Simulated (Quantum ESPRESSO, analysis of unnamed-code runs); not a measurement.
# Vibrations at C_Si in Si3N4 (P6_3/m) from displaced atoms (Quantum ESPRESSO), part 2 of 2

Aim: the highest vibrational modes at C_Si in Si3N4 (P6_3/m), charge −1, from forces under small displacements. Model: a cell of 126 host atoms with 1 Si taken out and 1 C put in.

Quantum ESPRESSO 7.5; Quantum ESPRESSO plane-wave DFT, PBEsol, GBRV 1.5 PBEsol potentials; relaxation and finite-displacement force constants of a defect supercell.

So far: Starting point; Relaxation.

## Step 2: Relaxation (continued)

Level of this step: Quantum ESPRESSO plane-wave DFT, PBEsol, GBRV 1.5 PBEsol potentials; relaxation of all atoms of a defect supercell at fixed charge in a uniform background (Quantum ESPRESSO).

The steps of the relaxation (22 of 28):

```
step  energy less that of the first step (eV)
   0                                   0.0000
   1                                  -1.3037
   3                                  -1.9019
   4                                  -2.1545
   5                                  -2.2668
   6                                  -2.3665
   8                                  -2.4766
   9                                  -2.5574
  10                                  -2.6348
  12                                  -2.7849
  13                                  -2.8415
  14                                  -2.8639
  15                                  -2.8772
  17                                  -2.8978
  18                                  -2.9017
  19                                  -2.9045
  21                                  -2.9078
  22                                  -2.9087
  23                                  -2.9093
  24                                  -2.9097
  26                                  -2.9101
  27                                  -2.9101
```

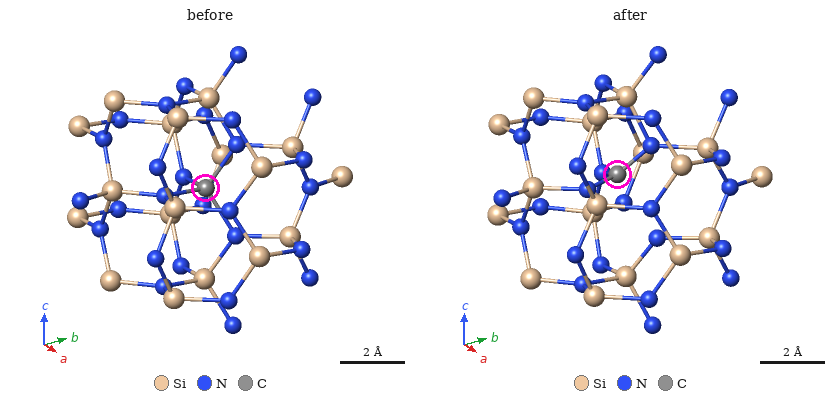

Before and after: the atoms that start within 5 Å of the centre. C44, which moves most, is ringed if it is among them.

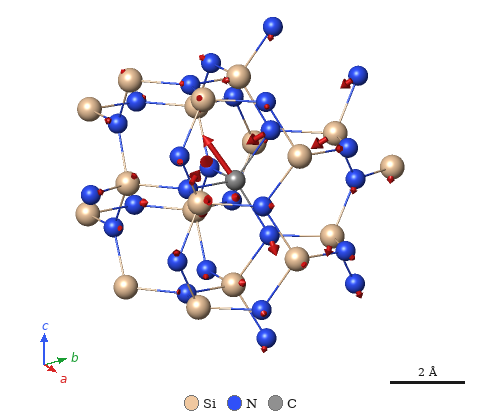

Displacements in the relaxation near the centre, exaggerated; the longest in the cell stands for 0.45 Å.

The atoms that moved most (Å):

```
atom      dx      dy      dz  length
 C44  -0.020  -0.281   0.356   0.453
N113  -0.023  -0.177  -0.118   0.214
 N62  -0.158   0.048   0.105   0.195
 N67   0.164  -0.005   0.106   0.195
Si89   0.008  -0.154  -0.108   0.188
 N71   0.091   0.065  -0.112   0.158
Si49   0.118   0.094   0.021   0.153
N119   0.002  -0.110  -0.085   0.139
```

First to last step the energy falls by 2.910 eV; the largest move, 0.45 Å, is that of C44.

## Step 3: Displaced atoms

Forces at +u and −u give one row of force constants by a central difference; the threshold is tighter, since small differences of forces are read.

4 atoms, the light atom and those nearest to it (C44, N62, N67 and N113) are moved by ±0.015 Å along x, y and z, one at a time: 24 runs. The first:

The input, pw.in:

```
&CONTROL
  calculation = 'scf'
  prefix = 'pwscf'
  outdir = './tmp'
  pseudo_dir = './pseudo'
  tprnfor = .true.
  disk_io = 'low'
/
&SYSTEM
  ibrav = 0
  A = 13.21198699
  nat = 126
  ntyp = 3
  ecutwfc = 45
  ecutrho = 360
  nbnd = 297
  occupations = 'smearing'
  smearing = 'fd'
  degauss = 0.00073499
  nspin = 2
  starting_magnetization(1) = 0.125
  starting_magnetization(2) = 0.1
  starting_magnetization(3) = 0.125
  tot_magnetization = 1
  tot_charge = -1
  nosym = .true.
/
&ELECTRONS
  conv_thr = 3d-09
  electron_maxstep = 100
  mixing_beta = 0.3
  startingpot = 'file'
  startingwfc = 'file'
/
ATOMIC_SPECIES
Si    28.0850 si_pbesol_v1.uspp.F.UPF
N     14.0070 n_pbesol_v1.2.uspp.F.UPF
C     12.0110 c_pbesol_v1.2.uspp.F.UPF
CELL_PARAMETERS alat
   0.8660254016    0.5000000037    0.0000000000
  -0.8660254016    0.5000000037    0.0000000000
   0.0000000000    0.0000000000    0.6611289260
ATOMIC_POSITIONS alat
Si    -0.6809748620    0.4132904731    0.1654792854
Si    -0.1024832120    0.4169257765    0.1659264907
[... 41 atom lines left out ...]
C     -0.1037654033    0.3908175932    0.4134511417
[... 17 atom lines left out ...]
N     -0.0122763635    0.3368147753    0.3936074572
[... 4 atom lines left out ...]
N     -0.1986134612    0.3363271840    0.3922315764
[... 3 atom lines left out ...]
N     -0.0997883416    0.4910569238    0.2650934316
[... 17 atom lines left out ...]
Si    -0.1217345327    0.6051543070    0.4869203150
[... 23 atom lines left out ...]
N     -0.1069401511    0.4707896215    0.4881480770
[... 12 atom lines left out ...]
N      0.6821757399    0.5141812676    0.6067999863
K_POINTS gamma
```

Launch:

```sh
> OMP_NUM_THREADS=1 mpirun -n 8 pw.x -in pw.in > pw.out
```

The program printed:

```text
[shortened: banners, details of potentials and solvers, and blank lines are left out]
[banner, memory and clock lines left out]
     gamma-point specific algorithms are used
     one sub-group per band group will be used
     bravais-lattice index     =            0
     lattice parameter (alat)  =      24.9670  a.u.
     unit-cell volume          =    8910.8228 (a.u.)^3
     number of atoms/cell      =          126
     number of atomic types    =            3
     number of electrons       =       577.00 (up: 289.00, down: 288.00)
     number of Kohn-Sham states=          297
     kinetic-energy cutoff     =      45.0000  Ry
     charge density cutoff     =     360.0000  Ry
     scf convergence threshold =      3.0E-09
     mixing beta               =       0.3000
     number of iterations used =            8  plain     mixing
     Exchange-correlation= SLA  PW   PSX  PSC
                           (   1   4  10   8   0   0   0)
     crystal axes: (cart. coord. in units of alat)
[...]
total energy              =   -1974.67000284 Ry
     estimated scf accuracy    <       0.00580663 Ry
     total magnetization       =     1.00 Bohr mag/cell
[...]
iteration #  9     ecut=    45.00 Ry     beta= 0.30
[...]
k = 0.0000 0.0000 0.0000 ( 22728 PWs)   bands (ev):
   -10.4059 -10.0001  -9.5550  -9.5229  -9.4296  -9.3665  -9.3336  -9.0349
[...]
k = 0.0000 0.0000 0.0000 ( 22728 PWs)   bands (ev):
   -10.2739  -9.9223  -9.5536  -9.5212  -9.4259  -9.3548  -9.3300  -9.0170
[...]
the spin up/dw Fermi energies are    11.3375    9.8813 ev
!    total energy              =   -1974.67041107 Ry
     estimated scf accuracy    <          1.6E-09 Ry
[...]
total magnetization       =     1.00 Bohr mag/cell
     absolute magnetization    =     1.11 Bohr mag/cell
     convergence has been achieved in   9 iterations
     Forces acting on atoms (cartesian axes, Ry/au):
     atom    1 type  1   force =     0.00001321   -0.00000113    0.00004423
[...]
Total force =     0.024723     Total SCF correction =     0.000061
```

Force on C44 when it is itself moved (eV/Å):

```
move       Fx       Fy       Fz
  −x   0.5434   0.0064  -0.0034
  +x  -0.5468   0.0320   0.0241
  −y  -0.0133   0.4072   0.2229
  +y   0.0123  -0.4025  -0.2212
  −z  -0.0131   0.2201   0.2684
  +z   0.0144  -0.2240  -0.2670
```

## Step 4: The modes

The force constants among the moved atoms are symmetrised, corrected on the diagonal by the sum over all atoms, weighted by the masses and diagonalised.

Frequencies (cm⁻¹): 345, 361, 379, 433, 564, 624, 760, 782, 852, 925, 1051, 1090.

The highest, neighbours within 1.3 cm⁻¹ together:

```
mode (cm⁻¹)  modes  mostly on  share
       1090      1        C44   0.64
       1051      1        C44   0.63
        925      1  3 N atoms   1.00
        852      1  3 N atoms   0.99
        782      1       N113   0.93
        760      1        N67   0.83
        624      1  3 N atoms   0.74
        564      1  3 N atoms   0.71
```

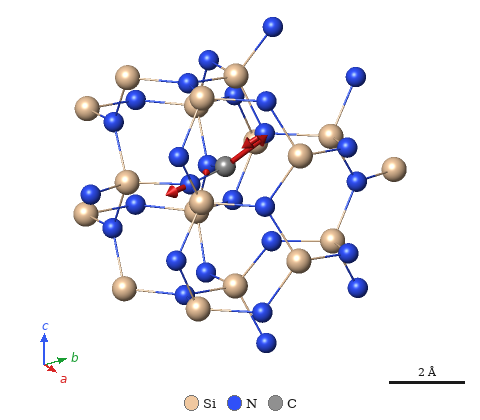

Displacements in the mode at 1090 cm⁻¹; arrows are exaggerated.

With one mass changed (modes that lie mostly on that atom and can be followed):

```
atom  new mass (u)  mode (cm⁻¹)  with the new mass (cm⁻¹)  old over new
 C44        13.003         1090                      1064         1.025
 C44        13.003         1052                      1026         1.025
 C44        13.003          361                       354         1.019
```

## Step 5: Summary of results

* atoms displaced: 4
* highest modes: 1090, 1051, 925, 852 cm⁻¹
* highest mode lies on: C44, share 0.64

The highest mode lies at 1090 cm⁻¹, with a share of 0.64 on C44. In the relaxed cell the nearest neighbours of C44 are N62 at 1.44 Å, N113 at 1.45 Å and N67 at 1.46 Å. A mass of 13.00 u on C44 moves the 1090 cm⁻¹ mode to 1064 cm⁻¹, a ratio of 1.025 against 1.040 for the atom alone on a fixed wall. The host's spectrum isn't part of this session; modes inside it are discrete here only because the other atoms are held. Limits: harmonic modes at zero temperature, one cell at the zone centre, and PBEsol's own bond lengths, which move frequencies by a few per cent; hydrogen in a bridge or a short hydrogen bond is strongly anharmonic, and modes on the outer displaced atoms depend on the cut.

[Logs are printed without paths, hosts, clocks, repeated set-up lines and the standing remarks that a program may print on its own settings, such as how far it seeks lower states.]

[Hosts, paths, dates, database ids (printed as entryN), source tags and the programs' standing remarks are cut or masked in the printed files.]
